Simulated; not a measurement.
# Bands by layer and vacuum level of bilayer CuTe, part 2 of 4

Aim: the bands that angle-resolved photoemission would see on bilayer CuTe, and the vacuum level.

DFT, PBEsol, plane-wave PAW, default files, scalar-relativistic (the session's first sound run).

So far, work function, upper face (eV): step 3 (relaxing the atoms) 4.59.

### 4. Layer-resolved bands, DOS and potential

The main run: bands along the zone's path, each state's share in the top and middle regions, the DOS and the planar potential.

input.yaml

```yaml
crystal:
  lattice:
    - [3.155, 0.0, 0.0]
    - [0.0, 4.092, 0.0]
    - [0.0, 0.0, 25.8332744]
  atoms:
    - { symbol: Te, position: [0.5, 0.5, 0.6965598822] }
    - { symbol: Cu, position: [0.5, 0.0, 0.634798747] }
    - { symbol: Cu, position: [0.0, 0.5, 0.6125611431] }
    - { symbol: Te, position: [0.0, 0.0, 0.5511778202] }
    - { symbol: Te, position: [0.5, 0.5, 0.4488221798] }
    - { symbol: Cu, position: [0.5, 0.0, 0.3874388569] }
    - { symbol: Cu, position: [0.0, 0.5, 0.365201253] }
    - { symbol: Te, position: [0.0, 0.0, 0.3034401178] }
kpoints:
  mp_grid: { grid: [8, 6, 1] }
scf:
  occupations: { method: fermi_dirac, width: 0.02 }
  n_extra_bands: 11
hamiltonian:
  xc: pbesol
  pseudopotentials: { kind: paw }
output:
  forces: true
  write_potential: true
  volumetric_format: []
  dos:
    projected: true
    de: 0.05
    e_range: [-30, 12]
    method: { smearing: { sigma: 0.12, scheme: gaussian } }
  eigenstates:
    kpoints:
      - [0.5, 0.0, 0.0]
      - [0.46428571, 0.0, 0.0]
      - [0.42857143, 0.0, 0.0]
      - [0.39285714, 0.0, 0.0]
      - [0.35714286, 0.0, 0.0]
      - [0.32142857, 0.0, 0.0]
      # [... 40 more points ...]
      - [0.5, 0.1, 0.0]
      - [0.5, 0.05, 0.0]
    e_range: [-8.0, 6.0]
    unfold:
      supercell_matrix: [[1, 0, 0], [0, 1, 0], [0, 0, 1]]
      layers:
        axis: 3
        edges: [0.148601, 0.418131, 0.418231, 0.581769, 0.581869, 0.851399]
```

Started as:

```bash
$ dft run input.yaml --threads 8 --pin off --max-ram 20480MiB --backend cpu --events-out ev --progress --plain --runs-dir out
```

Numbers of over 12 decimals in the logs are rounded to 6 here.

What it wrote:

```text
[...]
Crystal: 8 atoms, lattice volume = 333.514 Å³
Basis set: ecut = 420 eV, 6561 PW (Γ), exchange–correlation on 48×60×360 points (8 copies of the dense FFT grid, shifted against one another)
Bands: 81, of which v1, the nominal top of the filled ones, is band 70 counted from 1 (69 counted from 0)
Symmetry: 8 space group operations
[...]
k-points: 20 of 48
[...]
SCF iter   1: F=—  HF=-53961.467130 eV  |F-HF|=—  |Δ(HF+E_count)|=         —  Δρ=7.54e-3  dr2=1.51e-1  ethr=1.77e-3  ⟨swp⟩=9.0  Hψ=7058  notcnv=0  defer=7
[...]
SCF iter   8: F=-53961.438286 eV  HF=-53961.438286 eV  |F-HF|=1.75e-7  |Δ(HF+E_count)|=   1.18e-6  Δρ=4.13e-6  dr2=4.26e-8  ethr=7.14e-11  ⟨swp⟩=19.1  Hψ=13171  notcnv=0
SCF 1 converged in 8 iterations: F = -53961.438286 eV  dr2 = 4.26e-8
[...]
WARN: The output density's exchange-correlation potential varies sharply where the density is thin. Do not read a vacuum level from v_tot or v_xc, or from such a field of the output density. On a cell that repeats whose density bears no net charge and no dipole along the vacuum's axis use v_es (v_loc + v_h of the components); under efield.dipole_correction with no amplitude use v_es + v_field, which holds any externa [...]
SCF converged after 8 iterations
Free energy (F): -53961.438286 eV
[...]
Internal energy: -53961.435997 eV  (E = F + TS)
E sigma→0 (E₀):  -53961.437142 eV
Entropy (-TS):   -0.002289 eV (-0.286 meV/atom)
Fermi energy:    3.750948 eV
[...]
--- Forces (eV/Å), atoms counted from 1 ---
  atom   1  Te     0.00000000    -0.00000000     0.11893247
  atom   2  Cu    -0.00000000     0.00000000     0.06089702
  atom   3  Cu     0.00000000    -0.00000000     0.04696425
  atom   4  Te     0.00000000     0.00000000     0.06035064
  atom   5  Te     0.00000000    -0.00000000    -0.06035064
  atom   6  Cu    -0.00000000     0.00000000    -0.04696425
  atom   7  Cu     0.00000000    -0.00000000    -0.06089702
  atom   8  Te     0.00000000     0.00000000    -0.11893247
  max |Σ_I F_I| component: 1.39e-17 eV/Å
--- Band table (eV; the first three rows and the last of 20) ---
  k-point 0: bands = [... 66 lower, 3.4189, 4.0646, 5.3954, 5.7490, 5.7810, 5.9700, 6.2292, 6.5886, ... 7 higher]
  k-point 1: bands = [... 66 lower, 3.0363, 3.1591, 5.6085, 5.9745, 6.3050, 6.6441, 6.7539, 7.0081, ... 7 higher]
  k-point 2: bands = [... 66 lower, 2.2557, 2.4447, 6.1029, 6.1105, 6.3467, 6.3819, 6.7431, 6.9232, ... 7 higher]
  k-point 19: bands = [... 66 lower, 2.0870, 2.0870, 2.1332, 2.1332, 2.3605, 2.3605, 6.2831, 6.2831, ... 7 higher]
```

Elapsed: 26 s, on 8 threads of Arm Neoverse N1, shared host; peak memory 1.7 GiB.

Numbers from this step:

* free energy: -53961.4383 eV
* energy at zero smearing: -53961.4371 eV
* zero of energy: Fermi level
* share of occupied states in no projected shell: 0.0135 of the occupied states in the window
* DOS at the Fermi level: 2.288 states/eV/cell

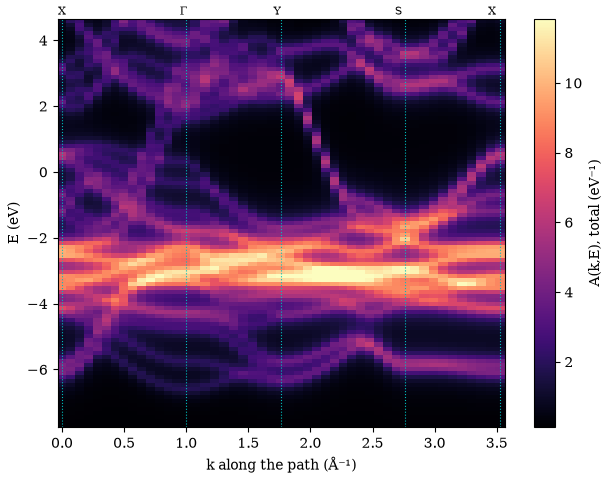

A(k,E), total over k along the path and E. Zero: Fermi level.

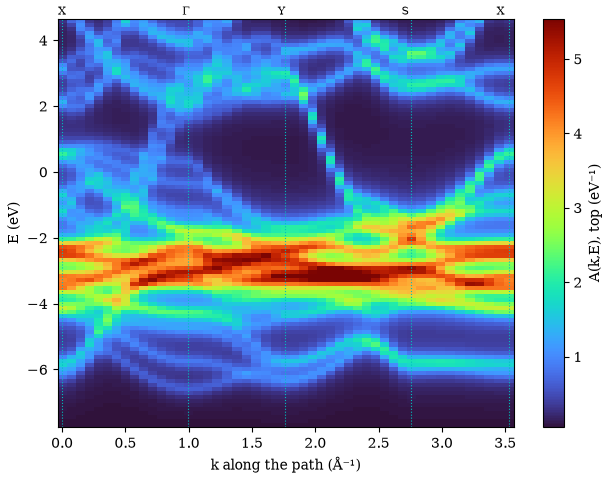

A(k,E), top over k along the path and E. Zero: Fermi level.

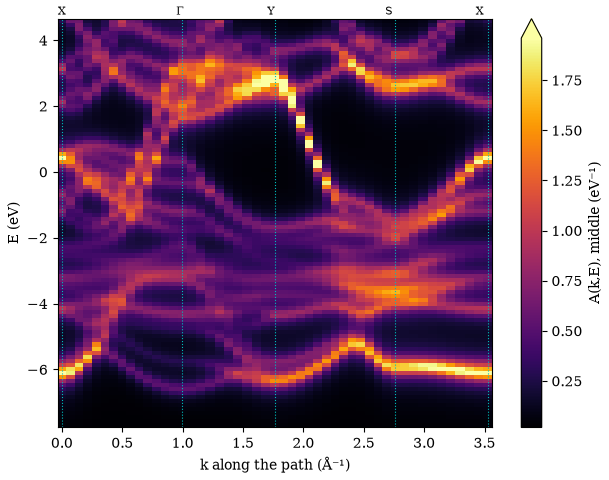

A(k,E), middle over k along the path and E. Zero: Fermi level.

Peaks of A(k,E) at the labelled points: for each region the eleven nearest the zero at most, each over 6 % of that point's highest, and the highest may be left out; weight and spread sum the levels within three half widths or 0.3 eV, so near peaks share levels. Peaks of the spectral function, the first 40 of 110 rows:

| point | weight on | E (eV) | A (1/eV) | weight near the peak | rms spread of levels (eV) |
| --- | --- | --- | --- | --- | --- |
| X | total | -5.82 | 4.429 | 4 | 0.154 |
| X | total | -4.14 | 7.168 | 4 | 0.044 |
| X | total | -3.46 | 9.255 | 8 | 0.165 |
| X | total | -3.2 | 9.32 | 8 | 0.165 |
| X | total | -2.48 | 10.04 | 8 | 0.133 |
| X | total | -1.2 | 4.203 | 4 | 0.263 |
| X | total | -0.68 | 4.079 | 4 | 0.263 |
| X | total | 0.5 | 5.903 | 4 | 0.075 |
| X | total | 2.14 | 3.499 | 2 | 0 |
| X | total | 3.14 | 3.452 | 2 | 0 |
| X | top | -5.8 | 1.734 | 1.291 | 0.141 |
| X | top | -4.14 | 3.1 | 1.704 | 0.044 |
| X | top | -3.48 | 4.382 | 3.767 | 0.166 |
| X | top | -3.2 | 4.312 | 3.767 | 0.166 |
| X | top | -2.48 | 4.817 | 3.856 | 0.133 |
| X | top | -1.2 | 1.742 | 1.623 | 0.263 |
| X | top | -0.68 | 1.645 | 1.623 | 0.263 |
| X | top | 0.54 | 2.113 | 1.366 | 0.067 |
| X | top | 2.14 | 1.317 | 0.753 | 0 |
| X | top | 3.14 | 1.229 | 0.708 | 0 |
| X | middle | -6.1 | 2.061 | 1.415 | 0.105 |
| X | middle | -4.18 | 0.98 | 0.59 | 0.041 |
| X | middle | -3.2 | 0.694 | 0.464 | 0.138 |
| X | middle | -2.32 | 0.436 | 0.287 | 0.128 |
| X | middle | -1.18 | 0.718 | 0.753 | 0.263 |
| X | middle | -0.68 | 0.788 | 0.753 | 0.263 |
| X | middle | 0.42 | 2.067 | 1.267 | 0.013 |
| X | middle | 2.14 | 0.864 | 0.493 | 0 |
| X | middle | 3.14 | 0.992 | 0.582 | 0 |
| Γ | total | -4.3 | 5.396 | 4 | 0.214 |
| Γ | total | -3.04 | 11.27 | 12 | 0.276 |
| Γ | total | -2.34 | 9.043 | 10 | 0.333 |
| Γ | total | -1.8 | 6.525 | 8 | 0.372 |
| Γ | total | -1.24 | 2.777 | 4 | 0.252 |
| Γ | total | -0.34 | 2.177 | 1 | 0 |
| Γ | total | 0.3 | 2.075 | 1 | 0 |
| Γ | total | 2.04 | 4.959 | 5 | 0.275 |
| Γ | total | 2.98 | 3.856 | 4 | 0.287 |
| Γ | total | 3.92 | 4.321 | 3 | 0.121 |
| Γ | top | -5.74 | 0.853 | 0.431 | 0 |

The DOS has structure finer than the step of the table below, so its rows give means over 1 eV, whole bins alone (the curve runs from -15.1 to 4.67 eV). Peaks (eV: height): total -10.8: 4.78, -5.1: 6.14, -3.2: 27.1, 4.0: 7.12; Cu 3d -3.2: 22.4, -2.6: 20.0, -2.3: 18.7; Te 5p -5.4: 3.26, -3.8: 4.30, -3.1: 4.06, -1.0: 4.12; Te 5s -12.0: 3.89, -11.5: 3.05, -10.8: 4.10; Cu 4s -12.6: 0.551, -5.5: 1.11, 2.8: 1.99, 4.0: 2.27.

* holds the states left over by the projection beside any projected weight of its own. The DOS by E, zero at the Fermi level; means over each step; values in states/eV/cell:

| E (eV) | total | Cu 3d | Te 5p | Te 5s | Cu 4s | Cu 4p* |
| --- | --- | --- | --- | --- | --- | --- |
| -14 | 0.00433 | 0 | 2.6e-5 | 0.00289 | 0.00138 | 0 |
| -13 | 1.16 | 0.0111 | 0.0432 | 0.805 | 0.294 | 5.3e-4 |
| -12 | 3.52 | 0.0864 | 0.212 | 2.87 | 0.339 | 0.00612 |
| -11 | 2.94 | 0.121 | 0.165 | 2.46 | 0.179 | 0.0112 |
| -10 | 0.382 | 0.0191 | 0.00641 | 0.345 | 0.00867 | 0.00248 |
| -9 | 0 | 0 | 0 | 0 | 0 | 0 |
| -8 | 0 | 0 | 0 | 0 | 0 | 0 |
| -7 | 0.0630 | 0.00583 | 0.0370 | 0.00688 | 0.0126 | 6.5e-4 |
| -6 | 3.28 | 0.416 | 1.97 | 0.197 | 0.658 | 0.0373 |
| -5 | 4.62 | 1.23 | 2.40 | 0.227 | 0.700 | 0.0627 |
| -4 | 10.3 | 6.16 | 3.45 | 0.235 | 0.336 | 0.133 |
| -3 | 21.6 | 18.4 | 2.53 | 0.212 | 0.131 | 0.252 |
| -2 | 11.8 | 9.46 | 1.96 | 0.0803 | 0.139 | 0.156 |
| -1 | 6.65 | 2.70 | 3.42 | 0.100 | 0.205 | 0.220 |
| 0 | 2.73 | 0.696 | 1.85 | 0.0337 | 0.0430 | 0.103 |
| 1 | 1.76 | 0.178 | 1.43 | 0.0575 | 0.0210 | 0.0739 |
| 2 | 1.52 | 0.0567 | 0.713 | 0.0622 | 0.390 | 0.300 |
| 3 | 5.55 | 0.173 | 1.70 | 0.135 | 1.64 | 1.90 |
| 4 | 4.89 | 0.105 | 1.01 | 0.0711 | 1.43 | 2.28 |

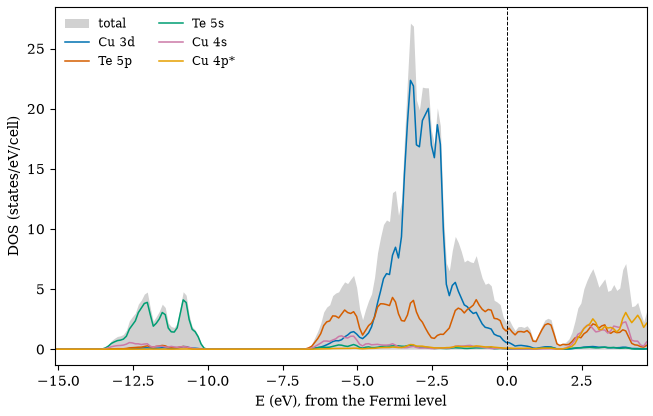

DOS against E.

This run's widths, added to any smearing of the DOS itself: Gaussian 0.3 eV, Lorentzian 0.05 eV plus 0.05 an eV of depth. Intensity against binding energy, zero at the Fermi level; values in % of the maximum within 13 eV:

| binding energy (eV) | 21.2 eV | 40.8 eV | 60 eV | 1486.7 eV | 5950 eV |
| --- | --- | --- | --- | --- | --- |
| 0 | 19.2 | 5.03 | 3.57 | 8.24 | 20.0 |
| 2 | 54.1 | 48.0 | 47.3 | 49.2 | 47.0 |
| 4 | 76.4 | 40.8 | 37.0 | 49.9 | 81.0 |
| 6 | 33.7 | 6.69 | 4.00 | 15.1 | 47.1 |
| 8 | 1.15 | 0.495 | 0.421 | 1.10 | 3.81 |
| 10 | 0.843 | 0.842 | 0.800 | 4.80 | 24.1 |
| 12 | - | 2.72 | 2.51 | 19.3 | 99.8 |
| 14 | - | 0.267 | 0.245 | 1.62 | 8.13 |

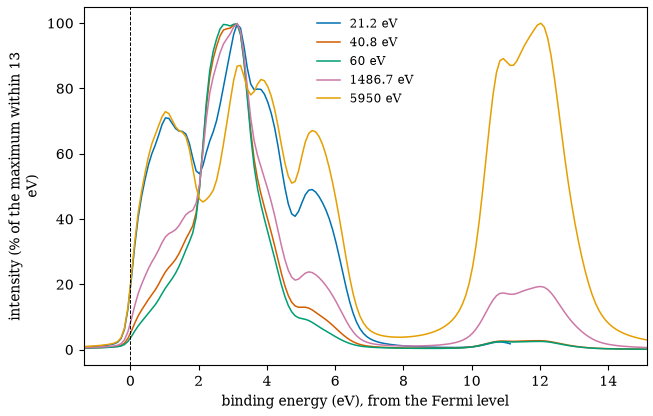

Intensity, plotted against binding energy.

Maxima picked by a test of local sharpness, so broad peaks and shoulders can be missing; peaks within 0.45 eV of a curve's cut are left out. Valence peaks, by row:

| photon energy (eV) | binding energy (eV) | height (% of the maximum within 13 eV) | main shell | its share (%) |
| --- | --- | --- | --- | --- |
| 21.2 | 5.3 | 49.09 | Te 5p | 92.29 |
| 21.2 | 3.15 | 100 | Te 5p | 53.3 |
| 21.2 | 1.05 | 71.2 | Te 5p | 87.71 |
| 40.8 | 3.1 | 100 | Cu 3d | 94 |
| 60 | 3.1 | 100 | Cu 3d | 98.82 |
| 60 | 2.75 | 99.71 | Cu 3d | 99.21 |
| 1487 | 12 | 19.33 | Te 5s | 89.54 |
| 1487 | 10.9 | 17.36 | Te 5s | 90.14 |
| 1487 | 5.25 | 23.81 | Te 5p | 56.32 |
| 1487 | 3.1 | 100 | Cu 3d | 82.01 |
| 5950 | 12 | 100 | Te 5s | 93.96 |
| 5950 | 10.9 | 89.25 | Te 5s | 95.2 |
| 5950 | 5.35 | 67.13 | Te 5p | 68.02 |
| 5950 | 3.85 | 82.86 | Te 5p | 71.69 |
| 5950 | 3.2 | 87.52 | Te 5p | 61.04 |
| 5950 | 1.05 | 73.01 | Te 5p | 85.13 |

The planar mean, electrostatic potential oscillates, so the rows of the table below give means over windows of 2 Å about each position, cut where the curve ends. Its maxima inside the range that stand out by 2 % of the span (Å: eV): 7.9: 0.672, 11.6: 0.712, 12.9: 1.96, 14.2: 0.712, 17.9: 0.672. Its minima: 7.3: -2.03, 9.8: -12.8, 12.2: -2.27, 13.6: -2.27, 16.1: -12.8, 18.5: -2.03.

From the Fermi level. The planar mean, electrostatic potential by z; means over each step:

| z (Å) | planar mean, electrostatic potential (eV) |
| --- | --- |
| 0 | 4.59 |
| 2 | 4.59 |
| 4 | 4.59 |
| 6 | 3.65 |
| 8 | -1.91 |
| 10 | -8.16 |
| 12 | -0.515 |
| 14 | -0.975 |
| 16 | -8.27 |
| 18 | -1.47 |
| 20 | 4.00 |
| 22 | 4.59 |
| 24 | 4.59 |

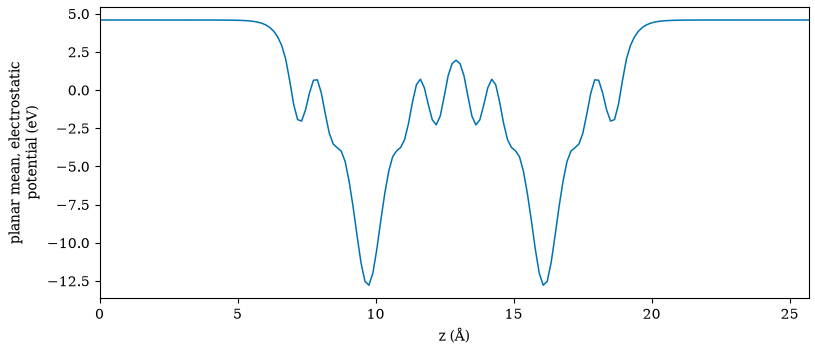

Planar mean, electrostatic potential against z.

Shapes are the site's partial DOS without matrix elements, which overweights lines from ligand s bands. Table of intensity, Cu L-alpha by emission energy less the core level's binding energy, zero at the Fermi level; read off at these points:

| emission energy less the core level's binding energy (eV) | intensity, Cu L-alpha (% of the unpolarised maximum) |
| --- | --- |
| -15.0 | 0.244 |
| -14.0 | 0.314 |
| -13.0 | 0.480 |
| -12.0 | 0.823 |
| -11.0 | 1.05 |
| -10.0 | 0.895 |
| -9.0 | 0.987 |
| -8.0 | 1.42 |
| -7.0 | 2.48 |
| -6.0 | 6.28 |
| -5.0 | 15.0 |
| -4.0 | 45.7 |
| -3.0 | 98.9 |
| -2.8 | 99.8 |
| -2.0 | 60.6 |
| -1.0 | 23.9 |
| 0.0 | 7.75 |
| 1.0 | 2.60 |

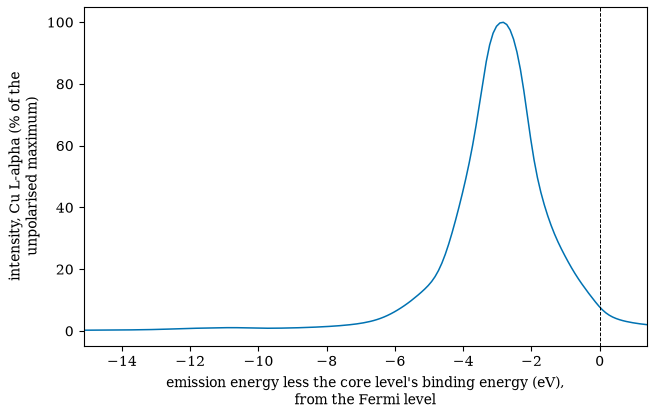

Intensity, Cu L-alpha against emission energy less the core level's binding energy.

Table of broadened DOS, unweighted empty DOS by E, zero at the Fermi level; read off at these points:

| E (eV) | broadened DOS, unweighted empty DOS (states/eV/cell) |
| --- | --- |
| -0.93 | 2.9e-5 |
| -0.62 | 0.00498 |
| -0.33 | 0.155 |
| -0.03 | 0.952 |
| 0.28 | 1.70 |
| 0.57 | 1.71 |
| 0.88 | 1.44 |
| 1.18 | 1.79 |
| 1.27 | 1.93 |
| 1.48 | 1.75 |
| 1.68 | 1.15 |
| 1.98 | 1.01 |
| 2.27 | 2.51 |
| 2.58 | 4.67 |
| 2.88 | 5.79 |
| 3.17 | 5.53 |
| 3.48 | 5.24 |
| 3.77 | 5.53 |
| 4.08 | 5.03 |

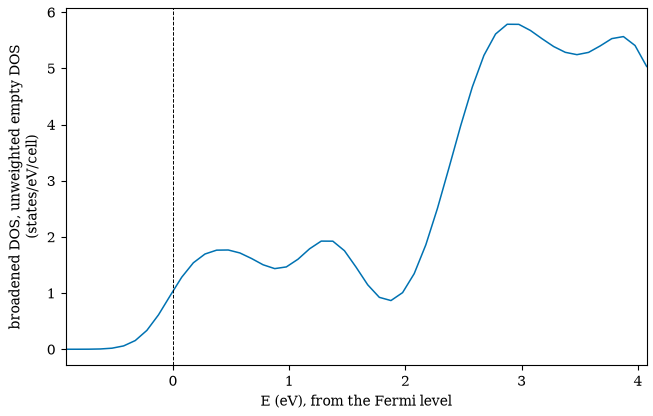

Broadened DOS, unweighted empty DOS against E.

Recipe: projected DOS times atomic cross section and asymmetry factor (linear light, 0° from the polarisation), occupied states only, Fermi edge at 300 K, a Lorentzian width of 0.05 eV growing by 0.05 eV per eV of binding energy, and a resolution of 0.3 eV. Each atom is damped by exp[−depth/(λ cos θ)], θ = 0° from the normal, λ from the universal curve. Curves are cut 10 eV under the photon energy, above any shell that the free atom's threshold puts out of reach, or at the lower edge of the window: 11.2 eV at 21.2 eV, 15.2 eV at 40.8 eV, 15.2 eV at 60 eV, 15.2 eV at 1486.7 eV and 15.2 eV at 5950 eV. A star in tables and legends marks shells that hold the states left over by the projection (1.4 % of the filled ones), a stand-in for orbitals that the files don't project on. Matrix elements of the solid and inelastic losses aren't modelled, nor non-dipole terms, which matter above 3 keV.

Share of each shell in the spectrum's area (%), by photon energy:

| shell | 21.2 eV | 40.8 eV | 60 eV | 1486.7 eV | 5950 eV |
| --- | --- | --- | --- | --- | --- |
| Te 5s | 0.2 | 2.3 | 2.6 | 16.9 | 45.0 |
| Te 5p | 73.3 | 12.9 | 2.2 | 26.2 | 43.4 |
| Cu 4s | 0.2 | 0.6 | 0.5 | 2.3 | 4.5 |
| Cu 3d | 26.1 | 84.1 | 94.7 | 54.5 | 7.0 |

Cross sections used, in Mb an electron:

| shell | 21.2 eV | 40.8 eV | 60 eV | 1486.7 eV | 5950 eV |
| --- | --- | --- | --- | --- | --- |
| Te 5s | 0.034 | 0.053 | 0.061 | 8.4e-4 | 6.2e-5 |
| Te 5p | 1.4 | 0.15 | 0.050 | 6.2e-4 | 3.1e-5 |
| Cu 4s | 0.027 | 0.035 | 0.028 | 2.8e-4 | 1.5e-5 |
| Cu 3d | 0.80 | 1.00 | 1.0 | 8.0e-4 | 3.7e-6 |

Regions along c: top from 15.0 to 22.0 Å, middle from 10.8 to 15.0 Å.

States with weight above 0.08 nearest the zero at X of the zone, within the window kept, -6.6 to 4.6 eV (levels that the program groups as degenerate share a row):

| E (eV) | weight, total | weight, top | weight, middle |
| --- | --- | --- | --- |
| -2.55 | 2.00 | 0.97 | 0.06 |
| -2.52 | 2.00 | 0.97 | 0.05 |
| -2.31 | 2.00 | 0.95 | 0.10 |
| -2.24 | 2.00 | 0.96 | 0.07 |
| -1.20 | 2.00 | 0.82 | 0.36 |
| -0.67 | 2.00 | 0.80 | 0.39 |
| 0.42 | 2.00 | 0.37 | 1.26 |
| 0.57 | 2.00 | 0.99 | 0.01 |
| 2.13 | 2.00 | 0.75 | 0.49 |
| 3.14 | 2.00 | 0.71 | 0.58 |

States with weight above 0.08 nearest the zero at Y of the zone, within the window kept, -6.6 to 4.6 eV (levels that the program groups as degenerate share a row):

| E (eV) | weight, total | weight, top | weight, middle |
| --- | --- | --- | --- |
| -3.10 | 2.00 | 0.99 | 0.01 |
| -2.75 | 2.00 | 0.98 | 0.05 |
| -2.66 | 2.00 | 0.95 | 0.09 |
| -2.38 | 2.00 | 1.00 | 0.00 |
| -2.37 | 2.00 | 0.98 | 0.03 |
| -2.11 | 2.00 | 0.93 | 0.14 |
| -1.69 | 2.00 | 0.81 | 0.39 |
| 2.37 | 2.00 | 0.75 | 0.51 |
| 2.83 | 2.00 | 0.17 | 1.65 |
| 2.98 | 2.00 | 0.99 | 0.02 |

States with weight above 0.08 nearest the zero at S of the zone, within the window kept, -6.6 to 4.6 eV (levels that the program groups as degenerate share a row):

| E (eV) | weight, total | weight, top | weight, middle |
| --- | --- | --- | --- |
| -2.89 | 2.00 | 0.98 | 0.05 |
| -2.87 | 2.00 | 0.98 | 0.04 |
| -2.16 | 2.00 | 0.96 | 0.09 |
| -2.08 | 2.00 | 0.95 | 0.10 |
| -1.98 | 2.00 | 0.79 | 0.42 |
| -1.66 | 2.00 | 0.88 | 0.24 |
| -1.62 | 2.00 | 0.92 | 0.16 |
| -1.39 | 2.00 | 0.84 | 0.31 |
| 2.53 | 2.00 | 0.66 | 0.68 |
| 2.70 | 2.00 | 0.74 | 0.53 |

The largest force component on a free atom is 0.119 eV/Å. The relaxation held a dispersion term that this run leaves out, so the two needn't agree; the term doesn't enter the levels. At the Fermi level the DOS is 2.29 states/eV a cell, and on the broadened curves Te 5p holds 69 % of the total there.

(Continued in part 3 of 4.)

[Logs are printed without paths, hosts, clocks, repeated set-up lines and the standing remarks that a program may print on its own settings, such as how far it seeks lower states.]

[Hosts, paths, dates, database ids (printed as entryN), source tags and the programs' standing remarks are cut or masked in the printed files.]

[Maps of the electrostatic potential energy from the program leave out the sawtooth potential of an applied field or a dipole correction, so their vacuum need not be flat; work functions include it.]
